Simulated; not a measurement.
# TiH (quartet): PBE0, B3LYP over a scan of the distance Ti1–H2, def2-TZVPP

How well do these functionals follow the top wave-function level for TiH (quartet) over a scan of the distance Ti1–H2?

Computed with an electronic-structure code, Gaussian basis. Level: def2-TZVPP, all electrons in the functionals.

The runs, in order: PBE0, B3LYP, at 1.428 Å; 1.571 Å; 1.754 Å; 1.935 Å; 2.141 Å; 2.398 Å; 2.854 Å; 3.245 Å; 3.912 Å; 4.635 Å; 5.850 Å.

22 further runs of the same task are left out: 16 for a known fault of the program, 6 that didn't finish.

## Step 1: What is computed

The geometry derives from a PBE0/def2-TZVP stationary point (not a proven minimum). One bond is set to the value named and the two fragments are kept rigid.

2 atoms, charge 0, spin multiplicity 4.

Atoms are counted from 1 here; the program's logs count them from 0.

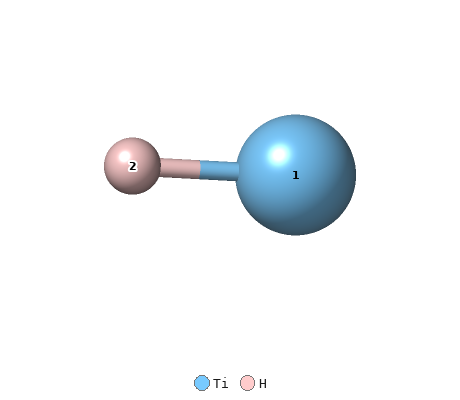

The geometry (titanium blue, hydrogen pink); atoms are numbered from 1 in the order of the file.

No dispersion term is added. B3LYP takes the VWN-RPA correlation.

The geometry shown and the zero of energy belong to the point 1.754 Å. The yardstick, UCCSD(T), and other wave-function levels (R restricted, U unrestricted, valence and pair active spaces) come from earlier runs.

## Step 2: PBE0, 1.428 Å

in.yaml

```yaml
crystal:
  periodic: [false, false, false]
  atoms:
    - {symbol: Ti, position_ang: [0.000000, 0.000000, 0.000000]}
    - {symbol: H, position_ang: [0.000000, 0.000000, 1.428000]}
basis:
  gaussian: {orbitals: def2-TZVPP}
magnetization: {spin_polarized: true, initial_magnetization: 3}
hamiltonian: {xc: {name: PBE0}}
output: {orbitals: {seedname: orbitals}}
```

Run with:

```console
> dft run in.yaml --threads 1 --pin off --events-out ev --progress --plain --max-ram 4096MiB --backend cpu
```

The program printed:

```text
Functional definition: PBE0
  name "PBE0"
  cite "Adamo & Barone, J. Chem. Phys. 110, 6158 (1999) doi:10.1063/1.478522"
  cite "Perdew, Burke & Ernzerhof, Phys. Rev. Lett. 77, 3865 (1996) doi:10.1103/PhysRevLett.77.3865"
  parent pbe
  parameter a = 0.25
  parameter kappa = 0.804
  parameter beta = 0.06672455060314922
  exchange = (1 - a)*pbe_x(kappa = kappa, mu = beta*pi^2/3) + a*exact_x
  correlation = pbe_c(beta = beta)
571 factors; their error is unknown
mean field evaluation 1: about -23117.2357 eV, gradient 3.1e1 eV
mean field evaluation 2: about -23100.2874 eV, gradient 6.2e1 eV
mean field evaluation 4: about -23121.3916 eV, gradient 3.8e0 eV
mean field evaluation 8: about -23121.4839 eV, gradient 1.2e-1 eV
mean field evaluation 16: about -23121.6118 eV, gradient 6.6e-4 eV
mean field evaluation 32: about -23122.0113 eV, gradient 2.3e-5 eV
mean field -23122.01134224 eV, -849.7182441652 hartree, gradient 1.1e-5 eV, S^2 3.759766; 8 other end points of the search recorded, 0 dependent functions left out
reference -23122.01137259 eV, -849.7182452805 hartree; 13, 10 occupied and 65, 68 virtual orbitals, 571 factors
Total energy: -23122.01137259 eV, -849.7182452805 hartree
```

Wall time 8 s (1 thread of AMD EPYC 7R13, shared host).

From the report: ⟨S²⟩ of the determinant 3.760 (pure quartet: 3.75).

## Step 3: PBE0, 1.571 Å

in.yaml

```yaml
crystal:
  periodic: [false, false, false]
  atoms:
    - {symbol: Ti, position_ang: [0.000000, 0.000000, 0.000000]}
    - {symbol: H, position_ang: [0.000000, 0.000000, 1.571000]}
basis:
  gaussian: {orbitals: def2-TZVPP}
magnetization: {spin_polarized: true, initial_magnetization: 3}
hamiltonian: {xc: {name: PBE0}}
output: {forces: true, orbitals: {seedname: orbitals}}
```

Same command.

The program printed (excerpt; [...] marks lines left out):

```text
Functional definition: PBE0
  name "PBE0"
  cite "Adamo & Barone, J. Chem. Phys. 110, 6158 (1999) doi:10.1063/1.478522"
  cite "Perdew, Burke & Ernzerhof, Phys. Rev. Lett. 77, 3865 (1996) doi:10.1103/PhysRevLett.77.3865"
  parent pbe
[...]
571 factors; their error is unknown
[...]
mean field -23122.55102810 eV, -849.7380772547 hartree, gradient 4.4e-6 eV, S^2 3.760957; 8 other end points of the search recorded, 0 dependent functions left out
[...]
reference -23122.55105864 eV, -849.7380783771 hartree; 13, 10 occupied and 65, 68 virtual orbitals, 571 factors
Total energy: -23122.55105864 eV, -849.7380783771 hartree
Atom 0 at     0.000000     0.000000     0.000000 Å, force     0.000000     0.000000    -2.337401 eV/Å
Atom 1 at     0.000000     0.000000     1.571000 Å, force    -0.000000    -0.000000     2.337401 eV/Å
Dipole moment:    -0.000000    -0.000000    -0.469397 e Å
```

It took 8.5 s on 1 thread of AMD EPYC 7R13, shared host.

From the report: ⟨S²⟩ of the determinant 3.761 (pure quartet: 3.75).

## Step 4: PBE0, 1.754 Å

in.yaml

```yaml
crystal:
  periodic: [false, false, false]
  atoms:
    - {symbol: Ti, position_ang: [0.000000, 0.000000, 0.000000]}
    - {symbol: H, position_ang: [0.000000, 0.000000, 1.753968]}
basis:
  gaussian: {orbitals: def2-TZVPP}
magnetization: {spin_polarized: true, initial_magnetization: 3}
hamiltonian: {xc: {name: PBE0}}
output: {orbitals: {seedname: orbitals}}
```

Launched as before.

The program printed (excerpt; [...] marks lines left out):

```text
Functional definition: PBE0
  name "PBE0"
  cite "Adamo & Barone, J. Chem. Phys. 110, 6158 (1999) doi:10.1063/1.478522"
  cite "Perdew, Burke & Ernzerhof, Phys. Rev. Lett. 77, 3865 (1996) doi:10.1103/PhysRevLett.77.3865"
  parent pbe
[...]
571 factors; their error is unknown
[...]
mean field -23122.74395932 eV, -849.7451673464 hartree, gradient 9.4e-6 eV, S^2 3.762667; 7 other end points of the search recorded, 0 dependent functions left out
reference -23122.74398951 eV, -849.7451684558 hartree; 13, 10 occupied and 65, 68 virtual orbitals, 571 factors
Total energy: -23122.74398951 eV, -849.7451684558 hartree
```

Wall time 9 s (1 thread of AMD EPYC 7R13, shared host).

From the report: ⟨S²⟩ of the determinant 3.763 (pure quartet: 3.75).

## Step 5: PBE0, 1.935 Å

Changes to in.yaml since step 4:

```diff
@@ -4,3 +4,3 @@
     - {symbol: Ti, position_ang: [0.000000, 0.000000, 0.000000]}
-    - {symbol: H, position_ang: [0.000000, 0.000000, 1.753968]}
+    - {symbol: H, position_ang: [0.000000, 0.000000, 1.935000]}
 basis:
```

Same command.

The program printed (excerpt; [...] marks lines left out):

```text
Functional definition: PBE0
  name "PBE0"
  cite "Adamo & Barone, J. Chem. Phys. 110, 6158 (1999) doi:10.1063/1.478522"
  cite "Perdew, Burke & Ernzerhof, Phys. Rev. Lett. 77, 3865 (1996) doi:10.1103/PhysRevLett.77.3865"
  parent pbe
[...]
571 factors; their error is unknown
[...]
mean field -23122.62601588 eV, -849.7408330047 hartree, gradient 8.9e-6 eV, S^2 3.765093; 9 other end points of the search recorded, 0 dependent functions left out
reference -23122.62604539 eV, -849.7408340894 hartree; 13, 10 occupied and 65, 68 virtual orbitals, 571 factors
Total energy: -23122.62604539 eV, -849.7408340894 hartree
```

It took 9.5 s on 1 thread of AMD EPYC 7R13, shared host.

From the report: ⟨S²⟩ of the determinant 3.765 (pure quartet: 3.75).

From 1.754 Å: +2.7 kcal/mol.

## Step 6: PBE0, 2.141 Å

in.yaml

```yaml
crystal:
  periodic: [false, false, false]
  atoms:
    - {symbol: Ti, position_ang: [0.000000, 0.000000, 0.000000]}
    - {symbol: H, position_ang: [0.000000, 0.000000, 2.141000]}
basis:
  gaussian: {orbitals: def2-TZVPP}
magnetization: {spin_polarized: true, initial_magnetization: 3}
hamiltonian: {xc: {name: PBE0}}
output: {forces: true, orbitals: {seedname: orbitals}}
```

Same command.

The program printed (excerpt; [...] marks lines left out):

```text
Functional definition: PBE0
  name "PBE0"
  cite "Adamo & Barone, J. Chem. Phys. 110, 6158 (1999) doi:10.1063/1.478522"
  cite "Perdew, Burke & Ernzerhof, Phys. Rev. Lett. 77, 3865 (1996) doi:10.1103/PhysRevLett.77.3865"
  parent pbe
[...]
571 factors; their error is unknown
[...]
mean field -23122.30823100 eV, -849.7291546259 hartree, gradient 3.9e-6 eV, S^2 3.769881; 7 other end points of the search recorded, 0 dependent functions left out
[...]
reference -23122.30825984 eV, -849.7291556856 hartree; 13, 10 occupied and 65, 68 virtual orbitals, 571 factors
Total energy: -23122.30825984 eV, -849.7291556856 hartree
Atom 0 at     0.000000     0.000000     0.000000 Å, force    -0.000001     0.000000     1.806748 eV/Å
Atom 1 at     0.000000     0.000000     2.141000 Å, force     0.000001    -0.000000    -1.806748 eV/Å
Dipole moment:    -0.000001     0.000000    -0.796780 e Å
```

Wall time 11 s (1 thread of AMD EPYC 7R13, shared host).

From the report: ⟨S²⟩ of the determinant 3.770 (pure quartet: 3.75).

From 1.754 Å: +10.0 kcal/mol.

## Step 7: PBE0, 2.398 Å

in.yaml

```yaml
crystal:
  periodic: [false, false, false]
  atoms:
    - {symbol: Ti, position_ang: [0.000000, 0.000000, 0.000000]}
    - {symbol: H, position_ang: [0.000000, 0.000000, 2.398000]}
basis:
  gaussian: {orbitals: def2-TZVPP}
magnetization: {spin_polarized: true, initial_magnetization: 3}
hamiltonian: {xc: {name: PBE0}}
output: {orbitals: {seedname: orbitals}}
```

Launched as before.

The program printed (excerpt; [...] marks lines left out):

```text
Functional definition: PBE0
  name "PBE0"
  cite "Adamo & Barone, J. Chem. Phys. 110, 6158 (1999) doi:10.1063/1.478522"
  cite "Perdew, Burke & Ernzerhof, Phys. Rev. Lett. 77, 3865 (1996) doi:10.1103/PhysRevLett.77.3865"
  parent pbe
[...]
571 factors; their error is unknown
[...]
mean field -23121.80871290 eV, -849.7107976744 hartree, gradient 8.9e-6 eV, S^2 3.785007; 9 other end points of the search recorded, 0 dependent functions left out
reference -23121.80874146 eV, -849.7107987238 hartree; 13, 10 occupied and 65, 68 virtual orbitals, 571 factors
Total energy: -23121.80874146 eV, -849.7107987238 hartree
```

Run time: 11 s. Hardware: 1 thread of AMD EPYC 7R13, shared host.

From the report: ⟨S²⟩ of the determinant 3.785 (pure quartet: 3.75).

From 1.754 Å: +21.6 kcal/mol.

The fields below are evaluated on a grid from the run's orbitals.

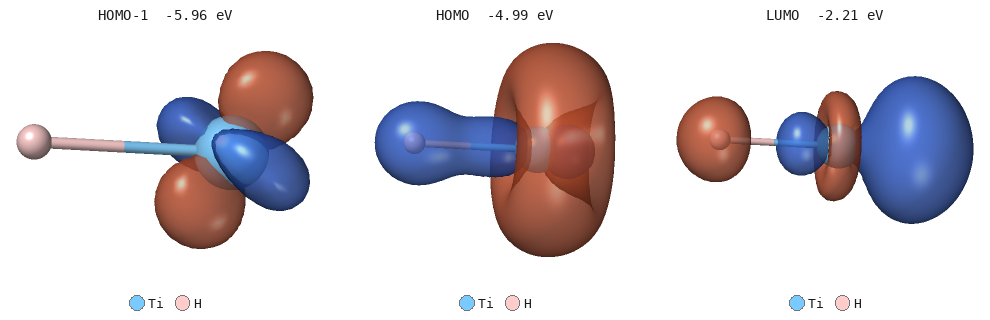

Frontier orbitals at PBE0/def2-TZVPP (alpha spin); each surface holds 70 % of the orbital's density, blue and red mark the sign.

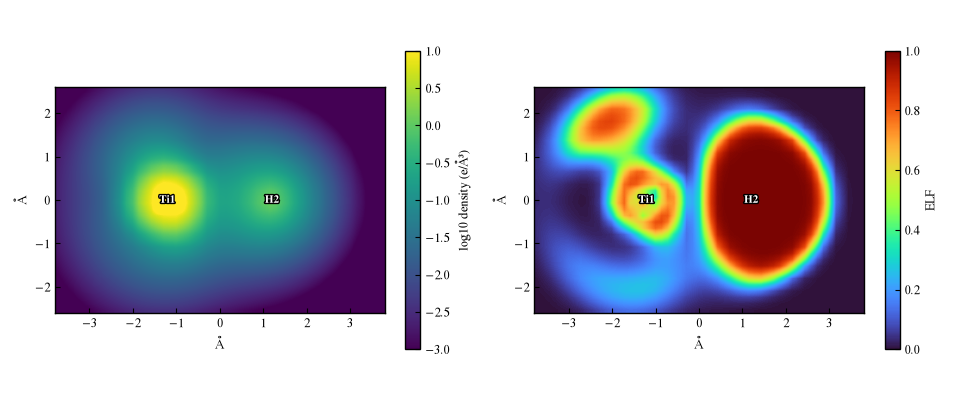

Density (left) and ELF (right) in a plane through or near 2 of the atoms.

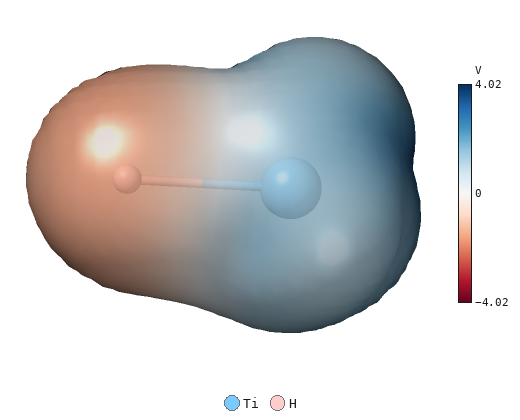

The potential that a unit positive charge feels on the 0.002 e/bohr³ surface, from -1.65 to 4.02 V.

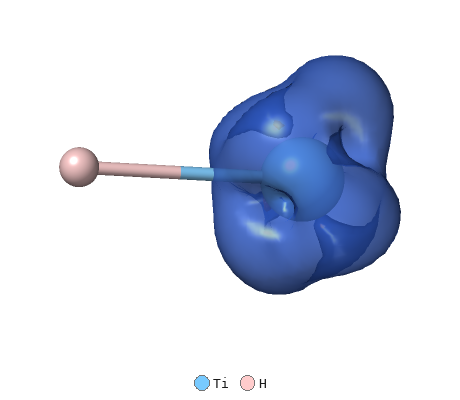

Spin density at ±0.1 e/Å³ (alpha excess blue, beta excess red).

## Step 8: PBE0, 2.854 Å

Changes to in.yaml since step 7:

```diff
@@ -4,3 +4,3 @@
     - {symbol: Ti, position_ang: [0.000000, 0.000000, 0.000000]}
-    - {symbol: H, position_ang: [0.000000, 0.000000, 2.398000]}
+    - {symbol: H, position_ang: [0.000000, 0.000000, 2.854000]}
 basis:
```

The command is unchanged.

The program printed (excerpt; [...] marks lines left out):

```text
Functional definition: PBE0
  name "PBE0"
  cite "Adamo & Barone, J. Chem. Phys. 110, 6158 (1999) doi:10.1063/1.478522"
  cite "Perdew, Burke & Ernzerhof, Phys. Rev. Lett. 77, 3865 (1996) doi:10.1103/PhysRevLett.77.3865"
  parent pbe
[...]
571 factors; their error is unknown
[...]
mean field -23120.97185938 eV, -849.6800438745 hartree, gradient 5.2e-6 eV, S^2 4.003009; 14 other end points of the search recorded, 0 dependent functions left out
reference -23120.97188975 eV, -849.6800449905 hartree; 13, 10 occupied and 65, 68 virtual orbitals, 571 factors
Total energy: -23120.97188975 eV, -849.6800449905 hartree
```

Run time: 22 s. Hardware: 1 thread of AMD EPYC 7R13, shared host.

From the report: ⟨S²⟩ of the determinant 4.003 (pure quartet: 3.75).

From 1.754 Å: +40.9 kcal/mol.

## Step 9: PBE0, 3.245 Å

in.yaml

```yaml
crystal:
  periodic: [false, false, false]
  atoms:
    - {symbol: Ti, position_ang: [0.000000, 0.000000, 0.000000]}
    - {symbol: H, position_ang: [0.000000, 0.000000, 3.245000]}
basis:
  gaussian: {orbitals: def2-TZVPP}
magnetization: {spin_polarized: true, initial_magnetization: 3}
hamiltonian: {xc: {name: PBE0}}
output: {forces: true, orbitals: {seedname: orbitals}}
```

Launched as before.

The program printed (excerpt; [...] marks lines left out):

```text
Functional definition: PBE0
  name "PBE0"
  cite "Adamo & Barone, J. Chem. Phys. 110, 6158 (1999) doi:10.1063/1.478522"
  cite "Perdew, Burke & Ernzerhof, Phys. Rev. Lett. 77, 3865 (1996) doi:10.1103/PhysRevLett.77.3865"
  parent pbe
[...]
571 factors; their error is unknown
[...]
mean field -23120.36489935 eV, -849.6577385048 hartree, gradient 4.1e-6 eV, S^2 3.937339; 8 other end points of the search recorded, 0 dependent functions left out
[...]
reference -23120.36492652 eV, -849.6577395034 hartree; 13, 10 occupied and 65, 68 virtual orbitals, 571 factors
Total energy: -23120.36492652 eV, -849.6577395034 hartree
Atom 0 at     0.000000     0.000000     0.000000 Å, force    -0.000000    -0.000000     0.868447 eV/Å
Atom 1 at     0.000000     0.000000     3.245000 Å, force     0.000000     0.000000    -0.868447 eV/Å
Dipole moment:    -0.000000     0.000000    -0.761248 e Å
```

Wall time 13 s (1 thread of AMD EPYC 7R13, shared host).

From the report: ⟨S²⟩ of the determinant 3.937 (pure quartet: 3.75).

From 1.754 Å: +54.9 kcal/mol.

The fields below are evaluated on a grid from the run's orbitals.

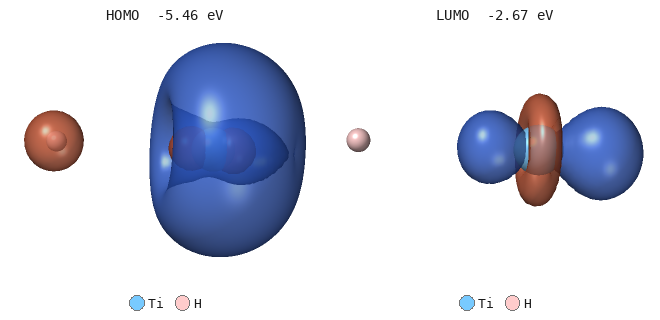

Frontier orbitals at PBE0/def2-TZVPP (alpha spin); each surface holds 70 % of the orbital's density, blue and red mark the sign.

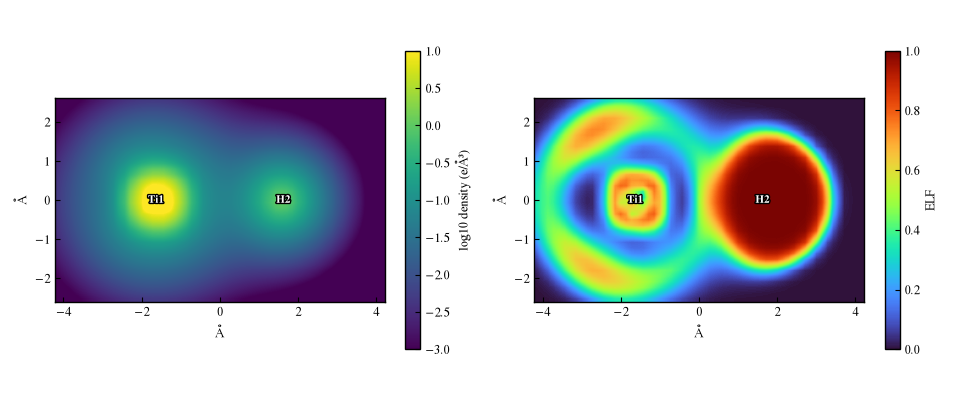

Density (left) and ELF (right) in a plane through or near 2 of the atoms.

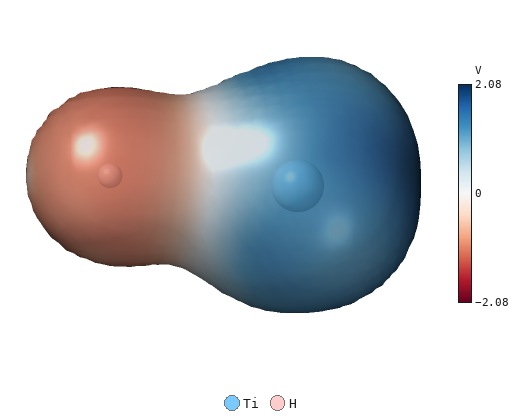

The potential that a unit positive charge feels on the 0.002 e/bohr³ surface, from -1.10 to 2.08 V.

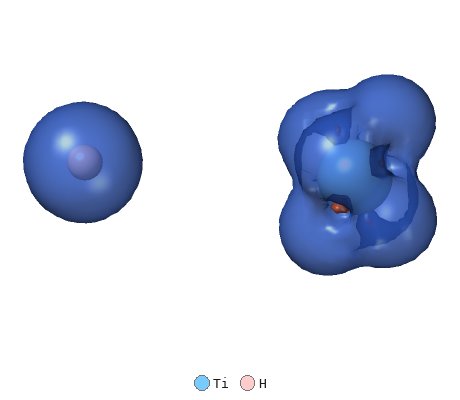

Spin density at ±0.1 e/Å³ (alpha excess blue, beta excess red).

## Step 10: PBE0, 3.912 Å

in.yaml

```yaml
crystal:
  periodic: [false, false, false]
  atoms:
    - {symbol: Ti, position_ang: [0.000000, 0.000000, 0.000000]}
    - {symbol: H, position_ang: [0.000000, 0.000000, 3.912000]}
basis:
  gaussian: {orbitals: def2-TZVPP}
magnetization: {spin_polarized: true, initial_magnetization: 3}
hamiltonian: {xc: {name: PBE0}}
output: {orbitals: {seedname: orbitals}}
```

The command is unchanged.

The program printed (excerpt; [...] marks lines left out):

```text
Functional definition: PBE0
  name "PBE0"
  cite "Adamo & Barone, J. Chem. Phys. 110, 6158 (1999) doi:10.1063/1.478522"
  cite "Perdew, Burke & Ernzerhof, Phys. Rev. Lett. 77, 3865 (1996) doi:10.1103/PhysRevLett.77.3865"
  parent pbe
[...]
571 factors; their error is unknown
[...]
mean field -23120.06749249 eV, -849.6468090045 hartree, gradient 9.5e-6 eV, S^2 3.886518; 9 other end points of the search recorded, 0 dependent functions left out
reference -23120.06751921 eV, -849.6468099865 hartree; 13, 10 occupied and 65, 68 virtual orbitals, 571 factors
Total energy: -23120.06751921 eV, -849.6468099865 hartree
```

Run time: 17 s. Hardware: 1 thread of AMD EPYC 7R13, shared host.

From the report: ⟨S²⟩ of the determinant 3.887 (pure quartet: 3.75).

From 1.754 Å: +61.7 kcal/mol.

## Step 11: PBE0, 4.635 Å

in.yaml

```yaml
crystal:
  periodic: [false, false, false]
  atoms:
    - {symbol: Ti, position_ang: [0.000000, 0.000000, 0.000000]}
    - {symbol: H, position_ang: [0.000000, 0.000000, 4.635000]}
basis:
  gaussian: {orbitals: def2-TZVPP}
magnetization: {spin_polarized: true, initial_magnetization: 3}
hamiltonian: {xc: {name: PBE0}}
output: {forces: true, orbitals: {seedname: orbitals}}
```

The command is unchanged.

The program printed (excerpt; [...] marks lines left out):

```text
Functional definition: PBE0
  name "PBE0"
  cite "Adamo & Barone, J. Chem. Phys. 110, 6158 (1999) doi:10.1063/1.478522"
  cite "Perdew, Burke & Ernzerhof, Phys. Rev. Lett. 77, 3865 (1996) doi:10.1103/PhysRevLett.77.3865"
  parent pbe
[...]
571 factors; their error is unknown
[...]
mean field -23120.02896600 eV, -849.6453931822 hartree, gradient 5.4e-8 eV, S^2 3.773778; 6 other end points of the search recorded, 0 dependent functions left out
[...]
reference -23120.02899337 eV, -849.6453941880 hartree; 13, 10 occupied and 65, 68 virtual orbitals, 571 factors
Total energy: -23120.02899337 eV, -849.6453941880 hartree
Atom 0 at     0.000000     0.000000     0.000000 Å, force    -0.000000    -0.000000     0.012581 eV/Å
Atom 1 at     0.000000     0.000000     4.635000 Å, force     0.000000    -0.000000    -0.012581 eV/Å
Dipole moment:    -0.000000    -0.000000    -0.008221 e Å
```

It took 31 s on 1 thread of AMD EPYC 7R13, shared host.

From the report: ⟨S²⟩ of the determinant 3.774 (pure quartet: 3.75).

From 1.754 Å: +62.6 kcal/mol.

## Step 12: PBE0, 5.850 Å

in.yaml

```yaml
crystal:
  periodic: [false, false, false]
  atoms:
    - {symbol: Ti, position_ang: [0.000000, 0.000000, 0.000000]}
    - {symbol: H, position_ang: [0.000000, 0.000000, 5.850000]}
basis:
  gaussian: {orbitals: def2-TZVPP}
magnetization: {spin_polarized: true, initial_magnetization: 3}
hamiltonian: {xc: {name: PBE0}}
output: {orbitals: {seedname: orbitals}}
```

Same command.

The program printed (excerpt; [...] marks lines left out):

```text
Functional definition: PBE0
  name "PBE0"
  cite "Adamo & Barone, J. Chem. Phys. 110, 6158 (1999) doi:10.1063/1.478522"
  cite "Perdew, Burke & Ernzerhof, Phys. Rev. Lett. 77, 3865 (1996) doi:10.1103/PhysRevLett.77.3865"
  parent pbe
[...]
571 factors; their error is unknown
[...]
mean field -23120.02383704 eV, -849.6452046962 hartree, gradient 1.7e-6 eV, S^2 3.753159; 8 other end points of the search recorded, 0 dependent functions left out
reference -23120.02386772 eV, -849.6452058238 hartree; 13, 10 occupied and 65, 68 virtual orbitals, 571 factors
Total energy: -23120.02386772 eV, -849.6452058238 hartree
```

It took 64 s on 1 thread of AMD EPYC 7R13, shared host.

From the report: ⟨S²⟩ of the determinant 3.753 (pure quartet: 3.75).

From 1.754 Å: +62.7 kcal/mol.

Orbitals, density, ELF and potential are computed afterwards from the orbital file.

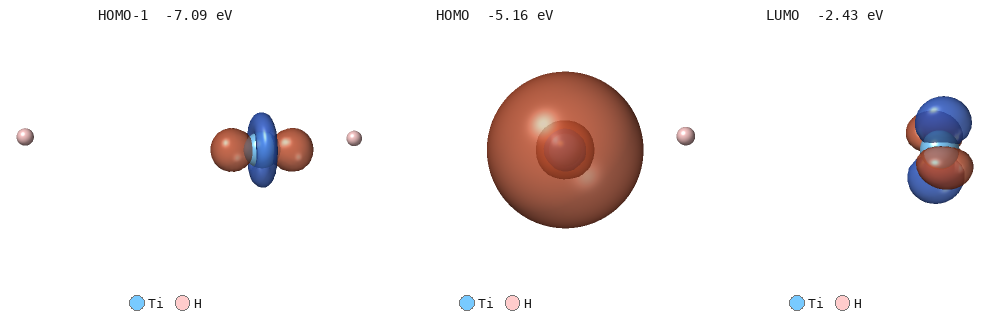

PBE0/def2-TZVPP orbitals (alpha spin) near the gap, drawn at the value that encloses 70 % of each; the two colours are the two signs.

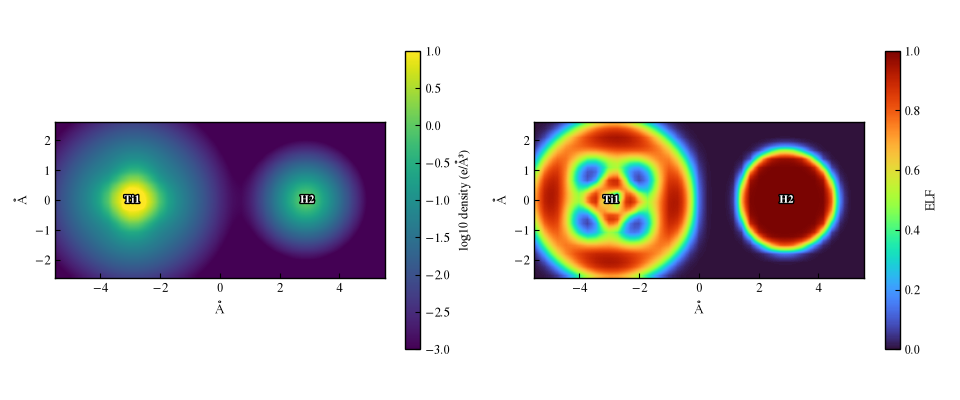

Density (left) and ELF (right) in a plane through or near 2 of the atoms.

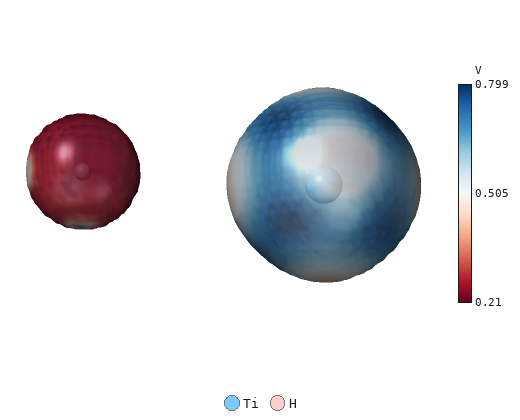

Electrostatic potential on the surface of density 0.002 e/bohr³; red is low, blue high. It runs from 0.21 to 0.80 V.

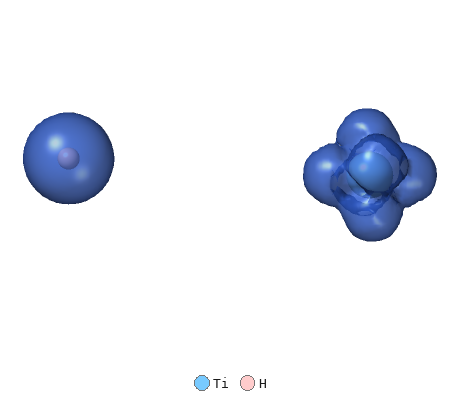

Spin density at ±0.08 e/Å³ (alpha excess blue, beta excess red).

[end of part 1 of 2]
